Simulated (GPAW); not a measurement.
## Optical response of Be2C

Aim: the dielectric function of Be2C, and the optical constants that follow from it. The cell comes from an older database entry, whose edges can differ from later determinations, mostly by under a per cent.

Calculated with GPAW 26.7.0; DFT, PBE, plane-wave PAW (GPAW data sets), scalar-relativistic, RPA, optical limit.

The database entry behind the starting cell differs from later determinations by our own check (0.1 to 0.3 % short, probably kX units), so it need not match the best structure at ambient conditions.

### Step 1. Starting point

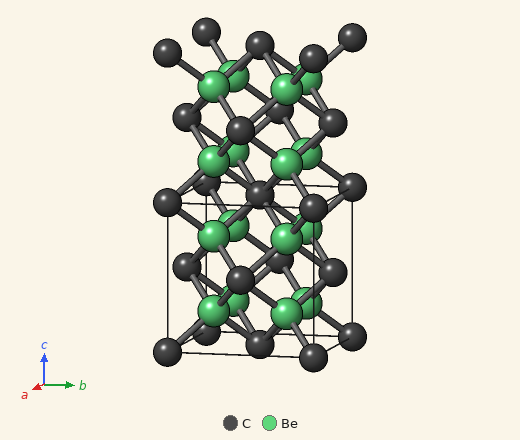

Start, viewed slightly off an axis; carbon dark grey, beryllium green. 1×1×2 cells are drawn. This picture shows the conventional cell, with its axes. Some periodic images of atoms are drawn too.

### Step 2. Ground state

The self-consistent density comes first; it also tells whether there is a gap, which decides the occupations and the need for a Drude term.

This step: DFT, PBE, plane-wave PAW (GPAW data sets), scalar-relativistic, ground state (GPAW 26.7.0).

gs.py

```python
from ase import Atoms
from ase.dft.bandgap import bandgap
from gpaw import GPAW, PW, FermiDirac

atoms = Atoms(['C', 'Be', 'Be'],
              cell=[[0.000000000000, 2.165000000000, 2.165000000000],
                    [2.165000000000, 0.000000000000, 2.165000000000],
                    [2.165000000000, 2.165000000000, 0.000000000000]],
              scaled_positions=[[0.000000000000, 0.000000000000, 0.000000000000],
                                [0.750000000000, 0.750000000000, 0.750000000000],
                                [0.250000000000, 0.250000000000, 0.250000000000]],
              pbc=[True, True, True])
atoms.calc = GPAW(mode=PW(500), xc='PBE', kpts={'size': (9, 9, 9), 'gamma': True},
                  occupations=FermiDirac(0.05), maxiter=150, txt='gs.txt')
print('energy (eV)', atoms.get_potential_energy())
print('Fermi level (eV)', atoms.calc.get_fermi_level())
print('valence electrons', atoms.calc.get_number_of_electrons())
print('gap (eV)', bandgap(atoms.calc, output=None)[0])
print('direct gap (eV)', bandgap(atoms.calc, direct=True, output=None)[0])
atoms.calc.write('gs.gpw')
```

On the command line:

```sh
> OMP_NUM_THREADS=1 python gs.py
```

Numbers of over 12 decimals in the logs are rounded to 6 here.

Log:

```text
__  _  _
 | _ |_)|_||  |
 |__||  | ||/\| - 26.7.0

Versions:
  Python: 3.12.14
  ASE:    3.29.0
  Numpy:  2.5.5
  Scipy:  1.18.1
  Libxc:  7.0.0

Input parameters:
  mode=PW(ecut=500.0),
  kpts=MonkhorstPack(size=(9, 9, 9), gamma=True),
  maxiter=150,
  occupations=Occupations(name='fermi-dirac', width=0.05, fixmagmom=False),
  xc=XC(name='PBE')

Diagonalizing LCAO Hamiltonian
Converting LCAO to pw mode

                 Be

          Be

       C

Atoms  # Å, Bohr magnetons
|   | symbol |        x |        y |        z |    initial magnetic moments |
| 0 |      C | 0.000000 | 0.000000 | 0.000000 | ( 0.0000,  0.0000,  0.0000) |
| 1 |     Be | 3.247500 | 3.247500 | 3.247500 | ( 0.0000,  0.0000,  0.0000) |
| 2 |     Be | 1.082500 | 1.082500 | 1.082500 | ( 0.0000,  0.0000,  0.0000) |

Unit cell  # Å
| periodic |        x |        y |        z |  lengths |    angles |
|      yes | 0.000000 | 2.165000 | 2.165000 | 3.061772 | 60.000000 |
|      yes | 2.165000 | 0.000000 | 2.165000 | 3.061772 | 60.000000 |
|      yes | 2.165000 | 2.165000 | 0.000000 | 3.061772 | 60.000000 |

Number of symmetries: 48
Symmetry operations  # r_c * U_cc + t_c -> r_c
|    | kind |            matrix            |
|  0 |  σ   |  1, 0, 0,  1, 0,-1,  1,-1, 0 |
|  1 |  C2  |  1, 0, 0,  1,-1, 0,  1, 0,-1 |
|  2 |  E   |  1, 0, 0,  0, 1, 0,  0, 0, 1 |
|  3 |  σ   |  1, 0, 0,  0, 0, 1,  0, 1, 0 |
|  4 |  C4  |  1, 0,-1,  1, 0, 0,  1,-1, 0 |
|  5 |  S6  |  1, 0,-1,  1,-1, 0,  1, 0, 0 |
|  6 |  σ   |  1, 0,-1,  0, 1,-1,  0, 0,-1 |
|  7 |  C3  |  1, 0,-1,  0, 0,-1,  0, 1,-1 |
|  8 |  S6  |  1,-1, 0,  1, 0, 0,  1, 0,-1 |
|  9 |  C4  |  1,-1, 0,  1, 0,-1,  1, 0, 0 |
| 10 |  C3  |  1,-1, 0,  0,-1, 1,  0,-1, 0 |
| 11 |  σ   |  1,-1, 0,  0,-1, 0,  0,-1, 1 |
| 12 |  σ   |  0, 1, 0,  1, 0, 0,  0, 0, 1 |
| 13 |  C4  |  0, 1, 0,  0, 1,-1, -1, 1, 0 |
| 14 |  C3  |  0, 1, 0,  0, 0, 1,  1, 0, 0 |
| 15 |  S6  |  0, 1, 0, -1, 1, 0,  0, 1,-1 |
| 16 |  C2  |  0, 1,-1,  1, 0,-1,  0, 0,-1 |
| 17 |  σ   |  0, 1,-1,  0, 1, 0, -1, 1, 0 |
| 18 |  S4  |  0, 1,-1,  0, 0,-1,  1, 0,-1 |
| 19 |  C4  |  0, 1,-1, -1, 1, 0,  0, 1, 0 |
| 20 |  C3  |  0, 0, 1,  1, 0, 0,  0, 1, 0 |
| 21 |  σ   |  0, 0, 1,  0, 1, 0,  1, 0, 0 |
| 22 |  S6  |  0, 0, 1,  0,-1, 1, -1, 0, 1 |
| 23 |  C4  |  0, 0, 1, -1, 0, 1,  0,-1, 1 |
| 24 |  S4  |  0, 0,-1,  1, 0,-1,  0, 1,-1 |
| 25 |  C3  |  0, 0,-1,  0, 1,-1,  1, 0,-1 |
| 26 |  C2  |  0, 0,-1,  0,-1, 0, -1, 0, 0 |
| 27 |  S6  |  0, 0,-1, -1, 0, 0,  0,-1, 0 |
| 28 |  S4  |  0,-1, 1,  1,-1, 0,  0,-1, 0 |
| 29 |  C4  |  0,-1, 1,  0, 0, 1, -1, 0, 1 |
| 30 |  C2  |  0,-1, 1,  0,-1, 0,  1,-1, 0 |
| 31 |  σ   |  0,-1, 1, -1, 0, 1,  0, 0, 1 |
| 32 |  C3  |  0,-1, 0,  1,-1, 0,  0,-1, 1 |
| 33 |  S6  |  0,-1, 0,  0, 0,-1, -1, 0, 0 |
| 34 |  S4  |  0,-1, 0,  0,-1, 1,  1,-1, 0 |
| 35 |  C2  |  0,-1, 0, -1, 0, 0,  0, 0,-1 |
| 36 |  C2  | -1, 1, 0,  0, 1, 0,  0, 1,-1 |
| 37 |  S6  | -1, 1, 0,  0, 1,-1,  0, 1, 0 |
| 38 |  S4  | -1, 1, 0, -1, 0, 1, -1, 0, 0 |
| 39 |  C3  | -1, 1, 0, -1, 0, 0, -1, 0, 1 |
| 40 |  S6  | -1, 0, 1,  0, 0, 1,  0,-1, 1 |
| 41 |  C2  | -1, 0, 1,  0,-1, 1,  0, 0, 1 |
| 42 |  C3  | -1, 0, 1, -1, 1, 0, -1, 0, 0 |
| 43 |  S4  | -1, 0, 1, -1, 0, 0, -1, 1, 0 |
| 44 |  C2  | -1, 0, 0,  0, 0,-1,  0,-1, 0 |
| 45 |  i   | -1, 0, 0,  0,-1, 0,  0, 0,-1 |
| 46 |  σ   | -1, 0, 0, -1, 1, 0, -1, 0, 1 |
| 47 |  C2  | -1, 0, 0, -1, 0, 1, -1, 1, 0 |

BZ-sampling:
  Number of BZ points: 729
  Number of IBZ points: 35

  Monkhorst-Pack size: [9, 9, 9]
  Monkhorst-Pack shift: [0, 0, 0]

K-points  # in reciprocal-cell coordinates
|     |                                coordinates |     weight |
|   0 | (  0.00000000,   0.00000000,   0.00000000) | 0.00137174 |
|   1 | (  0.11111111,   0.11111111,   0.00000000) | 0.00823045 |
|   2 | (  0.11111111,   0.11111111,   0.11111111) | 0.01097394 |
|   3 | (  0.22222222,   0.11111111,   0.11111111) | 0.01646091 |
|   4 | (  0.22222222,   0.22222222,   0.00000000) | 0.00823045 |
|   5 | (  0.22222222,   0.22222222,   0.11111111) | 0.03292181 |
|   6 | (  0.22222222,   0.22222222,   0.22222222) | 0.01097394 |
|   7 | (  0.33333333,   0.22222222,   0.11111111) | 0.03292181 |
|   8 | (  0.33333333,   0.22222222,   0.22222222) | 0.03292181 |
|   9 | (  0.33333333,   0.33333333,  -0.33333333) | 0.01646091 |
| ... |                                            |            |
|  34 | (  0.44444444,   0.44444444,   0.44444444) | 0.01097394 |

Plane wave coefficients: 534
Cutoff: 500.0 eV

Spin-components: 1 (collinear spins)
Bands:           9
Projectors:      11
Spin-degeneracy: 2
Datatype:        complex128

Parallelization:
  kpt:    1
  domain: 1
  band:   1

Density:
  Valence electrons: 8.0
  Components: 1
  Grid points: [16 16 16]
  Charge: 0.0  # |e|

Potential:
  Grid points: [16 16 16]

species:
  C:
    name:    Carbon
    id:
    Z:       6.0
    valence: 4
    core:    2
    charge:  0.0  # [|e|]
    compensation charges:
      type: gauss
      rc: 0.20  # [Å]
      lmax: 2
    cutoffs:
      filter: 1.14  # [Å]
      core: 1.14  # [Å]
    projectors
    | kind |    occ | energy [eV] | rcut [Å] |
    |   2s |  2.000 |     -13.751 |    0.635 |
    |   2p |  2.000 |      -5.284 |    0.635 |
    |    s |        |      13.461 |    0.635 |
    |    p |        |      21.927 |    0.635 |
    |    d |        |       0.000 |    0.635 |

    Using partial waves for C as LCAO basis

  Be:
    name:    Beryllium
    id:
    Z:       4.0
    valence: 2
    core:    2
    charge:  0.0  # [|e|]
    compensation charges:
      type: gauss
      rc: 0.25  # [Å]
      lmax: 2
    cutoffs:
      filter: 1.42  # [Å]
      core: 1.77  # [Å]
    projectors
    | kind |    occ | energy [eV] | rcut [Å] |
    |   2s |  2.000 |      -5.610 |    0.794 |
    |   2p |  0.000 |      -2.018 |    0.794 |
    |    s |        |      21.602 |    0.794 |

    Using partial waves for Be as LCAO basis

Reference energy: -1823.998063  # eV

eigensolver:
  PPCG
  Converge bands: occupied
  niter=2

density mixing:
  MSR1-Mixer
  Pratt-step length: 0.05
  Maximum mixing coefficient: 0.75
  Old densities: 10
  SVD Regularization: 0.005
  Good broyden scale: 1.0
  Trust region scale: 1.0
  Backstep threshold: 4.0
  History deletion threshold: 6.0
  Fourier metric: weight=20.0, sigma=0.015

occupation numbers:
  Fermi-Dirac:
    width: 0.0500  # eV

poisson solver:
  ecut: 4000.0  # eV

xc functional:
  name: PBE with 2 nearest neighbor stencil

convergence criteria:
- Maximum [total energy] change in last 3 cyles: 0.0005 eV / valence electron
- Maximum integral of absolute [dens]ity change: 0.0001 electrons / valence electron
- Maximum integral of absolute [eigenst]ate change: 4e-08 eV^2 / valence electron
maximum number of iterations: 150

SCF iterations
|iter     |      energy | eigst |  dens |
|iter:   1||  -18.108528 | -0.01 |       |
|iter:   2||  -17.907848 | -2.49 | -0.69 |
|iter:   3||  -17.236287 | -1.24 | -0.74 |
|iter:   4||  -17.240635 | -3.31 | -1.38 |
|iter:   5||  -17.243076 | -3.93 | -1.76 |
|iter:   6||  -17.243098c| -5.93 | -2.99 |
|iter:   7||  -17.243101c| -7.46c| -3.44 |
|iter:   8||  -17.243101c| -8.49c| -4.93c|

Converged in 8 steps
SCF loop duration: 1.872 s (0.234 s/step)
Energy contributions relative to reference atoms: (reference = -1823.998063)

Energy contributions:
  Kinetic:          15.739488
  Coulomb:         -11.318252
  Zero:             -0.104656
  External:          0.000000
  Xc:              -21.559681
  Entropy:          -0.000000
  Spinorbit:         0.000000
  ----------------------------
  Free energy:     -17.243101
  Extrapolated:    -17.243101

dipole moment: (-8.564413, -8.564413, -8.564413)  # |e|*Ang

Fermi level: 9.398
Eigenvalues  # (at kpt = [0.000, 0.000, 0.000])
| band index |      eig [eV] | occ [0-2] |
|          0 |        -6.303 |     2.000 |
|          1 |         8.762 |     2.000 |
|          2 |         8.762 |     2.000 |
|          3 |         8.762 |     2.000 |
|          4 |        12.872 |     0.000 |
|          5 |        12.872 |     0.000 |
|          6 |        12.872 |     0.000 |
|          7 |        15.478 |     0.000 |
|          8 |        21.954 |     0.000 |

Gap: 1.305 eV
Transition (v -> c):
  (s=0, k=0, n=3, [0.00, 0.00, 0.00]) -> (s=0, k=30, n=4, [0.44, 0.44, 0.00])
Direct/indirect transitions are different
Direct gap: 4.109 eV
Transition at: (s=0, k=0, n=3, [0.00, 0.00, 0.00])

--- standard output ---
energy (eV) -17.243101
Fermi level (eV) 9.397582
valence electrons 8.0
gap (eV) 1.304734
direct gap (eV) 4.109404
```

The job ended after 3.4 s (1 thread of Arm Neoverse V2, shared host; peak memory 0.12 GiB).

This step gave:

```
energy                 : -17.24 eV
Fermi energy           : 9.398 eV
gap on the k-mesh      : 1.305 eV
direct gap on the mesh : 4.109 eV
electrons              : 8
```

There is a gap, 1.30 eV on this mesh (points off the mesh can give less), so no carriers' term is needed.

### Step 3. Bands for the response

The response needs many more empty bands than the density does.

This step: DFT, PBE, plane-wave PAW (GPAW data sets), scalar-relativistic, bands at fixed density (GPAW 26.7.0).

nscf.py

```python
from ase.dft.bandgap import bandgap
from gpaw import GPAW, FermiDirac

calc = GPAW('gs.gpw').fixed_density(kpts={'size': (17, 17, 17), 'gamma': True}, nbands=28, convergence={'bands': 22},
                                    occupations=FermiDirac(0.001), txt='nscf.txt')
print('gap (eV)', bandgap(calc, output=None)[0])
print('direct gap (eV)', bandgap(calc, direct=True, output=None)[0])
print('top band over the Fermi level (eV)', min(calc.get_eigenvalues(kpt=k)[21] for k in range(len(calc.get_ibz_k_points()))) - calc.get_fermi_level())
calc.write('full.gpw', mode='all')
```

On the command line:

```sh
> OMP_NUM_THREADS=1 python nscf.py
```

Log:

```text
Diagonalizing LCAO Hamiltonian
Converting LCAO to pw mode
convergence criteria:
- Maximum integral of absolute [eigenst]ate change: 4e-08 eV^2 / valence electron
maximum number of iterations: 150

SCF iterations
|iter     |      energy | eigst |  dens |
|iter:   1||             | +3.04 |       |
|iter:   2||             | +1.39 |       |
|iter:   3||             | -0.75 |       |
|iter:   4||             | -2.26 |       |
|iter:   5||             | -3.86 |       |
|iter:   6||             | -5.10 |       |
|iter:   7||             | -6.54 |       |
|iter:   8||             | -7.41c|       |
SCF steps: 8
  __  _  _
 | _ |_)|_||  |
 |__||  | ||/\| - 26.7.0

Versions:
  Python: 3.12.14
  ASE:    3.29.0
  Numpy:  2.5.5
  Scipy:  1.18.1
  Libxc:  7.0.0

Input parameters:
  mode=PW(ecut=500.0),
  convergence={'bands': 22},
  gpts=array([16, 16, 16]),
  kpts=MonkhorstPack(size=(17, 17, 17), gamma=True),
  maxiter=150,
  nbands=28,
  occupations=Occupations(name='fermi-dirac', width=0.001, fixmagmom=False),
  parallel={},
  xc=XC(name='PBE')

--- standard output ---
gap (eV) 1.201556
direct gap (eV) 4.109404
top band over the Fermi level (eV) 36.977075
```

It took 27 s on 1 thread; peak memory 0.18 GiB.

Numbers from this step:

* gap on the k-mesh: 1.202 eV

### Step 4. Dielectric function, RPA

Transitions between filled and empty bands, summed over the zone, give the optical response, so mesh, band count and broadening shape it.

The induced potential is part of this response.

This step: DFT, PBE, plane-wave PAW (GPAW data sets), scalar-relativistic, RPA, optical limit (GPAW 26.7.0).

df.py

```python
from gpaw.response.df import DielectricFunction

df = DielectricFunction('full.gpw', frequencies={'type': 'nonlinear', 'domega0': 0.03, 'omega2': 8},
                        ecut=50,
                        eta=0.15,
                        nbands=22,
                        txt='df.txt')
for direction in ['x']:
    df.get_dielectric_function(xc='RPA', direction=direction, filename=f'df_{direction}.csv')
```

On the command line:

```sh
> OMP_NUM_THREADS=1 python df.py
```

Log:

```text
Using integrator: PointIntegrator
NonLinearFrequencyDescriptor(from 0.000 to 63.145 eV, 494 points)
Nonperiodic BCs:  [False False False]
Using integrator: PointIntegrator
NonLinearFrequencyDescriptor(from 0.000 to 63.145 eV, 494 points)
Nonperiodic BCs:  [False False False]

Calculating chi0 body with:
    Ground state adapter containing:
    Number of spins: 1
    Number of kpoints: 4913
    Number of irreducible kpoints: 165
    Number of completely occupied states: 4
    Number of partially occupied states: 4

    Linear response parametrization:
    q_c: [0.0, 0.0, 0.0]
    Number of frequency points: 494
    Planewave cutoff: 50.0
    Number of bands: 22
    Number of planewaves: 15
    Broadening (eta): 0.15

Integrating chi0 body.

Symmetries of q_c:
    Direct symmetries (Uq -> q): 48
    Indirect symmetries (TUq -> q): 0
In total 48 allowed symmetries.

165 groups of equivalent kpoints. 96.641563% reduction.

Integral kind: spectral function

Calculating chi0 optical extensions with:
    Ground state adapter containing:
    Number of spins: 1
    Number of kpoints: 4913
    Number of irreducible kpoints: 165
    Number of completely occupied states: 4
    Number of partially occupied states: 4

    Linear response parametrization:
    Number of frequency points: 494
    Planewave cutoff: 50.0
    Number of bands: 22
    Number of planewaves: 15
    Broadening (eta): 0.15
Integrating chi0 head and wings.

Symmetries of q_c:
    Direct symmetries (Uq -> q): 48
    Indirect symmetries (TUq -> q): 0
In total 48 allowed symmetries.

165 groups of equivalent kpoints. 96.641563% reduction.

Integral kind: spectral function wings
```

It took 4.3 s on 1 thread; peak memory 0.18 GiB.

Numbers from this step:

| Item | Value |
| --- | --- |
| electronic dielectric constant ε∞, mean over x, y and z (by symmetry where fewer were run) | 6.646 |
| main peak of Im epsilon, first axis | 7.412 eV |

(Part 1 of 2 ends here.)

[Machine, clock and banner lines and Python warnings are left out of the logs.]

[Logs are printed without paths, hosts, clocks, repeated set-up lines and the standing remarks that a program may print on its own settings, such as how far it seeks lower states.]

[Hosts, paths, dates, database ids (printed as entryN), source tags and the programs' standing remarks are cut or masked in the printed files.]
